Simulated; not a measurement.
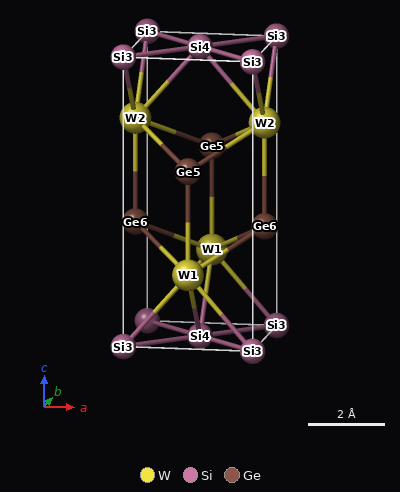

Fig. 1: The structure as given in the input (ball-and-stick view of the cell of the calculation, seen slightly off an axis; atoms are numbered from 1 in the order of the input). An atom can appear more than once, as a periodic image.

# Geometry relaxation of GeWSi (part 1 of 2)

The run: geometry relaxation of GeWSi (6 atoms in the cell). Method and program: DFT r2SCAN, scalar-relativistic, plane waves, PAW, no spin polarisation.

The structure was made by swapping elements on the sites of another compound; it need not be a known phase. It belongs to a series of runs on one base structure; here: As -> Ge, Ta -> W on all its sites, cell and atoms relaxed. Figures and captions count atoms from 1; the log counts them from 0 in places.

## Input file
```yaml
crystal:
  lattice:
    - [3.4600590556, 0.0, 0.0]
    - [0.0, 3.4600590556, 0.0]
    - [0.0, 0.0, 7.7799208045]
  atoms:
    - { symbol: W, position: [0.5, 0.0, 0.2544589714] }
    - { symbol: W, position: [0.0, 0.5, 0.7455410286] }
    - { symbol: Si, position: [0.0, 0.0, 0.0] }
    - { symbol: Si, position: [0.5, 0.5, 0.0] }
    - { symbol: Ge, position: [0.5, 0.0, 0.6128065546] }
    - { symbol: Ge, position: [0.0, 0.5, 0.3871934454] }
basis:
  ecutwfc: 500
kpoints:
  mp_grid: { grid: [6, 6, 4] }
hamiltonian:
  xc: r2scan
scf:
  occupations: { method: gaussian, width: 0.1 }
output:
  forces: true
  stress: true
  eigenvalues: true
relax:
  adjacent_minimum: "off"
  f_tol: 0.05
  max_steps: 60
  cell: { stress_tol: 0.5 }
```

Command:
```bash
dft run input.yaml --threads 1 --pin off --max-ram 2560MiB --backend cpu --events-out ev --progress --plain --runs-dir out
```

## Log
```
Engine: dft, x86_64-unknown-linux-gnu
Pseudopotentials: kind: paw
Pseudopotential: W, paw, valence charge 14, recommended cutoff 500 eV (meta_gga), W.paw
Pseudopotential: Si, paw, valence charge 4, recommended cutoff 500 eV (meta_gga), Si.paw
Pseudopotential: Ge, paw, valence charge 14, recommended cutoff 500 eV (meta_gga), Ge.paw
Functional definition: r2SCAN
  parameter k0 = 0.174
  parameter k1 = 0.065
  parameter a1 = 4.9479
  exchange = r2scan_x(k0 = k0, k1 = k1, a1 = a1)
  correlation = r2scan_c
Crystal: 6 atoms, lattice volume = 93.141 Å³
Basis set: ecut = 500 eV, 2357 PW (Γ), exchange–correlation on 108×108×240 points (64 copies of the dense FFT grid, shifted against one another)
Bands: 39, of which v1, the nominal top of the filled ones, is band 32 counted from 1 (31 counted from 0)
Symmetry: 16 space group operations
Space group: P4/nmm (ITA 129), of the structure as read, at distance tolerance 4.5e-5 Å
k-points: 30 of 144
Non-local potential: W, projectors of the file, l = 0: 3, l = 1: 2, l = 2: 2, l = 3: 1
Non-local potential: Si, projectors of the file, l = 0: 2, l = 1: 2, l = 2: 2
Non-local potential: Ge, projectors of the file, l = 0: 2, l = 1: 2, l = 2: 3, l = 3: 1
PAW form: soft (Blöchl's): semilocal exchange-correlation on the pseudo side does not see the compensation charge
PAW frozen core: W, regenerated for the run's functional (the file was generated under x = pbe(κ = 0.804, μ = 0.2195149727645171), c = pbe(β = 0.06672455060314922))
PAW frozen core: Si, regenerated for the run's functional (the file was generated under x = pbe(κ = 0.804, μ = 0.2195149727645171), c = pbe(β = 0.06672455060314922))
PAW frozen core: Ge, regenerated for the run's functional (the file was generated under x = pbe(κ = 0.804, μ = 0.2195149727645171), c = pbe(β = 0.06672455060314922))
PAW one-centre angular grid: W, 590 points (default); XC on 160 Gauss nodes
PAW one-centre angular grid: Si, 302 points (default); XC on 160 Gauss nodes
PAW one-centre angular grid: Ge, 590 points (default); XC on 160 Gauss nodes
Initial density: superposition of atomic densities (neutral atoms: chi_scale 0, normalization atom), corrected by the library's trained network
Initial wavefunctions: pseudopotential atomic-orbital guess
Functional: x = r2scan, c = r2scan; τ floored in thin density (d = 2e-4 eV/Å³)
SCF iter   1: F=—  HF=-30679.034553 eV  |F-HF|=—  |Δ(HF+E_count)|=         —  Δρ=8.59e-3  dr2=9.72e-2  dr2_τ=1.09e-1  ethr=1.77e-3  ⟨swp⟩=6.2  Hψ=5159  notcnv=0
preconditioner: auto → Kerker (q_TF=auto, 2.563 Å⁻¹)  [metal: Δε(μ)=0.204 eV  Ē_g=15.988 eV  σ=0.100 eV  W_gap=0.50  n_scr=26 (ndim 8)  ℏωp=26.7 eV  f_vac=0.000  D(μ)=0.39/eV (n_scr^D=2)]
SCF iter   2: F=—  HF=-30679.147887 eV  |F-HF|=—  |Δ(HF+E_count)|=   1.13e-1  Δρ=4.39e-3  dr2=2.02e-2  dr2_τ=6.81e-4  ethr=1.52e-4  ⟨swp⟩=2.0  Hψ=2277  notcnv=0  defer=57
SCF iter   3: F=—  HF=-30679.151601 eV  |F-HF|=—  |Δ(HF+E_count)|=   3.71e-3  Δρ=1.93e-3  dr2=4.72e-3  dr2_τ=9.10e-5  ethr=3.16e-5  ⟨swp⟩=2.0  Hψ=1254  notcnv=0  defer=57
SCF iter   4: F=—  HF=-30679.152093 eV  |F-HF|=—  |Δ(HF+E_count)|=   4.92e-4  Δρ=3.48e-4  dr2=2.25e-4  dr2_τ=3.78e-5  ethr=7.37e-6  ⟨swp⟩=2.3  Hψ=1543  notcnv=0  defer=57
SCF iter   5: F=—  HF=-30679.152097 eV  |F-HF|=—  |Δ(HF+E_count)|=   3.85e-6  Δρ=1.45e-4  dr2=2.66e-5  dr2_τ=1.23e-6  ethr=3.51e-7  ⟨swp⟩=2.0  Hψ=1808  notcnv=0  defer=57
SCF iter   6: F=—  HF=-30679.152108 eV  |F-HF|=—  |Δ(HF+E_count)|=   1.13e-5  Δρ=4.32e-5  dr2=3.41e-6  dr2_τ=6.75e-8  ethr=4.16e-8  ⟨swp⟩=2.0  Hψ=1454  notcnv=0  defer=57
SCF iter   7: F=—  HF=-30679.152108 eV  |F-HF|=—  |Δ(HF+E_count)|=   1.98e-7  Δρ=1.08e-5  dr2=1.86e-7  dr2_τ=1.69e-8  ethr=5.32e-9  ⟨swp⟩=2.0  Hψ=1532  notcnv=0  defer=57
SCF iter   8: F=-30679.152108 eV  HF=-30679.152108 eV  |F-HF|=1.16e-10  |Δ(HF+E_count)|=   3.99e-9  Δρ=2.46e-6  dr2=7.70e-9  dr2_τ=3.98e-10  ethr=1.56e-10  ⟨swp⟩=9.8  Hψ=4680  notcnv=0
SCF 1 converged in 8 iterations: F = -30679.152108 eV  dr2 = 7.70e-9
  greatest PAW one-centre occupation: 0.999 electrons in one spin orbital (limit 2), on the W atom at site 1 (counted from 0), in its partial waves of l = 0
relax step   1: F+E_penalty+E_count = -30679.15210845 eV  Δ(F+E_penalty+E_count) = +0.000e0 eV  max|allowed force component| = 1.824e0 eV/Å  Δτ_max = 0.0000 Å  P = -6.588 GPa  Ω = 93.141 Å³  (8 SCF iters, dr2 threshold 1.00e-7 eV, accepted)
Crystal: 6 atoms, lattice volume = 87.996 Å³
Basis set: ecut = 500 eV, 2219 PW (Γ), exchange–correlation on 108×108×240 points (64 copies of the dense FFT grid, shifted against one another)
Initial density: handed on by an earlier stage of this run
Initial wavefunctions: those handed on with the density
iter 1 solved again at ethr=7.64e-4 eV; its pass at ethr=3.10e-3 eV (dr2=4.89e-1 eV) is discarded
SCF iter   1: F=—  HF=-30678.354816 eV  |F-HF|=—  |Δ(HF+E_count)|=         —  Δρ=1.88e-2  dr2=4.92e-1  dr2_τ=3.48e0  ethr=7.64e-4  ⟨swp⟩=1.0  Hψ=6544  notcnv=0
preconditioner: auto → Resta (q_TF=auto, 2.587 Å⁻¹)  ε∞=3.8  [insulator: Δε(μ)=0.247 eV  Ē_g=16.334 eV  σ=0.100 eV  W_gap=0.70  n_scr=26 (ndim 8)  ℏωp=27.4 eV  f_vac=0.000  D(μ)=0.58/eV (n_scr^D=2)  ε∞_Penn≈3.8]
SCF iter   2: F=—  HF=-30679.118423 eV  |F-HF|=—  |Δ(HF+E_count)|=   7.64e-1  Δρ=1.01e-2  dr2=4.43e-2  dr2_τ=1.58e-3  ethr=7.64e-4  ⟨swp⟩=2.9  Hψ=2347  notcnv=0
SCF iter   3: F=—  HF=-30679.117349 eV  |F-HF|=—  |Δ(HF+E_count)|=   1.07e-3  Δρ=5.04e-3  dr2=1.03e-2  dr2_τ=5.59e-4  ethr=6.92e-5  ⟨swp⟩=2.1  Hψ=2283  notcnv=0
SCF iter   4: F=—  HF=-30679.120579 eV  |F-HF|=—  |Δ(HF+E_count)|=   3.23e-3  Δρ=6.82e-4  dr2=4.05e-4  dr2_τ=2.01e-5  ethr=1.61e-5  ⟨swp⟩=2.1  Hψ=1990  notcnv=0
SCF iter   5: F=—  HF=-30679.120561 eV  |F-HF|=—  |Δ(HF+E_count)|=   1.79e-5  Δρ=2.95e-4  dr2=5.81e-5  dr2_τ=3.99e-6  ethr=6.32e-7  ⟨swp⟩=2.0  Hψ=1833  notcnv=0
SCF iter   6: F=—  HF=-30679.120548 eV  |F-HF|=—  |Δ(HF+E_count)|=   1.27e-5  Δρ=8.33e-5  dr2=5.19e-6  dr2_τ=7.12e-7  ethr=9.08e-8  ⟨swp⟩=2.0  Hψ=1833  notcnv=0
SCF iter   7: F=-30679.120552 eV  HF=-30679.120552 eV  |F-HF|=3.36e-8  |Δ(HF+E_count)|=   3.74e-6  Δρ=2.09e-5  dr2=3.79e-7  dr2_τ=7.40e-8  ethr=9.37e-10  ⟨swp⟩=9.8  Hψ=5783  notcnv=0
SCF 2 converged in 7 iterations: F = -30679.120552 eV  dr2 = 3.79e-7
relax step   2: F+E_penalty+E_count = -30679.12055192 eV  Δ(F+E_penalty+E_count) = +3.156e-2 eV  max|allowed force component| = 2.059e0 eV/Å  Δτ_max = 0.1659 Å  P = +6.343 GPa  Ω = 87.996 Å³  energy of the carried Pulay correction = +1.957e-3 eV  (7 SCF iters, dr2 threshold 6.00e-7 eV, rejected (line search))
Crystal: 6 atoms, lattice volume = 90.508 Å³
Basis set: ecut = 500 eV, 2331 PW (Γ), exchange–correlation on 108×108×240 points (64 copies of the dense FFT grid, shifted against one another)
iter 1 solved again at ethr=2.18e-4 eV; its pass at ethr=3.10e-3 eV (dr2=1.39e-1 eV) is discarded
SCF iter   1: F=—  HF=-30678.991477 eV  |F-HF|=—  |Δ(HF+E_count)|=         —  Δρ=1.12e-2  dr2=1.40e-1  dr2_τ=9.90e-1  ethr=2.18e-4  ⟨swp⟩=1.0  Hψ=5790  notcnv=0
preconditioner: auto → Resta (q_TF=auto, 2.575 Å⁻¹)  ε∞=3.8  [insulator: Δε(μ)=0.335 eV  Ē_g=16.277 eV  σ=0.100 eV  W_gap=0.75  n_scr=26 (ndim 8)  ℏωp=27.0 eV  f_vac=0.000  D(μ)=0.57/eV (n_scr^D=2)  ε∞_Penn≈3.8]
SCF iter   2: F=—  HF=-30679.408494 eV  |F-HF|=—  |Δ(HF+E_count)|=   4.17e-1  Δρ=6.03e-3  dr2=1.37e-2  dr2_τ=5.30e-4  ethr=2.18e-4  ⟨swp⟩=2.1  Hψ=2282  notcnv=0  defer=1
SCF iter   3: F=—  HF=-30679.408596 eV  |F-HF|=—  |Δ(HF+E_count)|=   1.03e-4  Δρ=2.73e-3  dr2=2.91e-3  dr2_τ=2.40e-4  ethr=2.14e-5  ⟨swp⟩=2.1  Hψ=2098  notcnv=0  defer=1
SCF iter   4: F=—  HF=-30679.409762 eV  |F-HF|=—  |Δ(HF+E_count)|=   1.17e-3  Δρ=4.63e-4  dr2=2.37e-4  dr2_τ=3.12e-5  ethr=4.55e-6  ⟨swp⟩=2.0  Hψ=1997  notcnv=0  defer=1
SCF iter   5: F=—  HF=-30679.409740 eV  |F-HF|=—  |Δ(HF+E_count)|=   2.22e-5  Δρ=1.66e-4  dr2=2.54e-5  dr2_τ=2.66e-6  ethr=3.70e-7  ⟨swp⟩=2.0  Hψ=1877  notcnv=0  defer=1
SCF iter   6: F=—  HF=-30679.409746 eV  |F-HF|=—  |Δ(HF+E_count)|=   5.91e-6  Δρ=4.09e-5  dr2=1.34e-6  dr2_τ=5.98e-8  ethr=3.96e-8  ⟨swp⟩=2.0  Hψ=1871  notcnv=0  defer=1
SCF iter   7: F=—  HF=-30679.409747 eV  |F-HF|=—  |Δ(HF+E_count)|=   5.83e-7  Δρ=9.56e-6  dr2=8.55e-8  dr2_τ=4.79e-9  ethr=2.10e-9  ⟨swp⟩=2.0  Hψ=1879  notcnv=0  defer=1
SCF iter   8: F=-30679.409747 eV  HF=-30679.409747 eV  |F-HF|=7.68e-10  |Δ(HF+E_count)|=   7.57e-8  Δρ=2.48e-6  dr2=4.38e-9  dr2_τ=9.34e-10  ethr=9.37e-12  ⟨swp⟩=4.8  Hψ=5079  notcnv=0
SCF 3 converged in 8 iterations: F = -30679.409747 eV  dr2 = 4.38e-9
relax step   3: F+E_penalty+E_count = -30679.40974660 eV  Δ(F+E_penalty+E_count) = -2.576e-1 eV  max|allowed force component| = 1.535e-1 eV/Å  Δτ_max = 0.0645 Å  P = -1.182 GPa  Ω = 90.508 Å³  energy of the carried Pulay correction = +9.879e-4 eV  (8 SCF iters, accepted)
Crystal: 6 atoms, lattice volume = 90.053 Å³
Basis set: ecut = 500 eV, 2315 PW (Γ), exchange–correlation on 108×108×240 points (64 copies of the dense FFT grid, shifted against one another)
iter 1 solved again at ethr=1.78e-6 eV; its pass at ethr=3.10e-3 eV (dr2=1.14e-3 eV) is discarded
SCF iter   1: F=—  HF=-30679.409312 eV  |F-HF|=—  |Δ(HF+E_count)|=         —  Δρ=6.47e-4  dr2=1.19e-3  dr2_τ=8.10e-3  ethr=1.78e-6  ⟨swp⟩=2.0  Hψ=5218  notcnv=0
preconditioner: auto → Resta (q_TF=auto, 2.577 Å⁻¹)  ε∞=3.8  [insulator: Δε(μ)=0.389 eV  Ē_g=16.197 eV  σ=0.100 eV  W_gap=0.78  n_scr=26 (ndim 8)  ℏωp=27.1 eV  f_vac=0.000  D(μ)=0.60/eV (n_scr^D=2)  ε∞_Penn≈3.8]
SCF iter   2: F=—  HF=-30679.412892 eV  |F-HF|=—  |Δ(HF+E_count)|=   3.58e-3  Δρ=3.37e-4  dr2=7.95e-5  dr2_τ=5.57e-6  ethr=1.78e-6  ⟨swp⟩=2.0  Hψ=2065  notcnv=0
SCF iter   3: F=—  HF=-30679.412895 eV  |F-HF|=—  |Δ(HF+E_count)|=   3.05e-6  Δρ=1.93e-4  dr2=2.12e-5  dr2_τ=1.68e-6  ethr=1.24e-7  ⟨swp⟩=2.4  Hψ=1657  notcnv=0
SCF iter   4: F=—  HF=-30679.412902 eV  |F-HF|=—  |Δ(HF+E_count)|=   6.59e-6  Δρ=6.98e-5  dr2=3.75e-6  dr2_τ=2.85e-7  ethr=3.31e-8  ⟨swp⟩=2.0  Hψ=1884  notcnv=0
SCF iter   5: F=-30679.412901 eV  HF=-30679.412901 eV  |F-HF|=1.68e-8  |Δ(HF+E_count)|=   7.02e-7  Δρ=1.30e-5  dr2=1.42e-7  dr2_τ=9.36e-9  ethr=9.37e-10  ⟨swp⟩=3.5  Hψ=5005  notcnv=0
SCF 4 converged in 5 iterations: F = -30679.412901 eV  dr2 = 1.42e-7
relax step   4: F+E_penalty+E_count = -30679.41290093 eV  Δ(F+E_penalty+E_count) = -3.154e-3 eV  max|allowed force component| = 2.024e-2 eV/Å  Δτ_max = 0.0052 Å  P = -0.183 GPa  Ω = 90.053 Å³  energy of the carried Pulay correction = +1.162e-3 eV  (5 SCF iters, dr2 threshold 6.00e-7 eV, accepted)
Initial wavefunctions: pseudopotential atomic-orbital guess (no wavefunctions were taken with the density)
iter 1 solved again at ethr=1.07e-6 eV; its pass at ethr=3.10e-3 eV (dr2=6.82e-4 eV) is discarded
SCF iter   1: F=—  HF=-30679.411831 eV  |F-HF|=—  |Δ(HF+E_count)|=         —  Δρ=6.74e-5  dr2=5.82e-7  dr2_τ=5.41e-6  ethr=1.07e-6  ⟨swp⟩=2.7  Hψ=7591  notcnv=0
eigensolver tolerance schedule: the retry pair's looser diagonalisation over-reported the residual by 1170.80 of it (diagonalisation noise at 0.67 of the residual, at the tolerance the schedule requests for it); recorded, not acted on — ethr = c·dr2/N_el stays at c = 1.0e-1
preconditioner: auto → Resta (q_TF=auto, 2.577 Å⁻¹)  ε∞=3.8  [insulator: Δε(μ)=0.380 eV  Ē_g=16.205 eV  σ=0.100 eV  W_gap=0.77  n_scr=26 (ndim 8)  ℏωp=27.1 eV  f_vac=0.000  D(μ)=0.60/eV (n_scr^D=2)  ε∞_Penn≈3.8]
SCF iter   2: F=—  HF=-30679.411831 eV  |F-HF|=—  |Δ(HF+E_count)|=   4.69e-7  Δρ=3.73e-5  dr2=2.39e-7  dr2_τ=1.58e-7  ethr=9.09e-10  ⟨swp⟩=3.1  Hψ=2134  notcnv=0
SCF iter   3: F=—  HF=-30679.411831 eV  |F-HF|=—  |Δ(HF+E_count)|=   2.19e-7  Δρ=1.03e-5  dr2=3.63e-8  dr2_τ=1.25e-8  ethr=3.74e-10  ⟨swp⟩=3.0  Hψ=2127  notcnv=0
SCF iter   4: F=-30679.411831 eV  HF=-30679.411831 eV  |F-HF|=7.28e-12  |Δ(HF+E_count)|=   1.14e-8  Δρ=1.40e-6  dr2=2.29e-9  dr2_τ=2.71e-10  ethr=9.37e-12  ⟨swp⟩=4.3  Hψ=5435  notcnv=0
SCF 5 converged in 4 iterations: F = -30679.411831 eV  dr2 = 2.29e-9
relax step   5: F+E_penalty+E_count = -30679.41183130 eV  Δ(F+E_penalty+E_count) = +1.070e-3 eV  max|allowed force component| = 2.024e-2 eV/Å  Δτ_max = 0.0000 Å  P = -0.190 GPa  Ω = 90.053 Å³  stress off target by 4.04e-1 GPa  SCF on the basis re-selected at this cell (its energy is not comparable with the rows above)  (4 SCF iters)
```

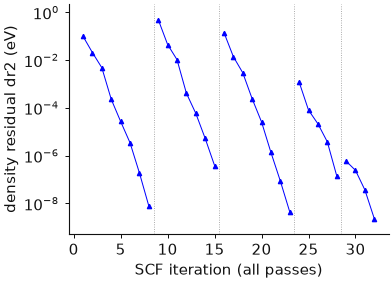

Fig. 2: Convergence of the self-consistent field: density residual dr2 against the SCF iteration. The dotted lines part the SCF passes of the relaxation: geometry steps, rejected trials and re-solves on a re-selected basis. The 5 passes take 4 to 8 iterations each, 32 in all.

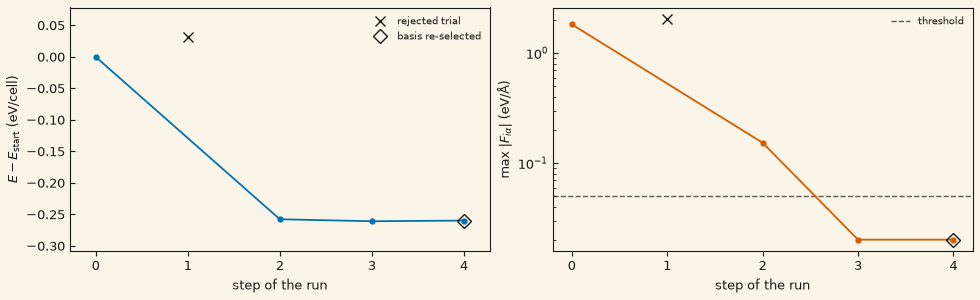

Fig. 3: Progress of the relaxation, step by step (the first geometry is step 0 here and step 1 in the log).

Timing: the r2SCAN cell relaxation behind this (6 atoms in its input) took 40 s of wall time on one thread of Intel Xeon 6975P-C (Granite Rapids), with a peak memory of 0.69 GiB. The host was shared with other jobs. The program was a development build.
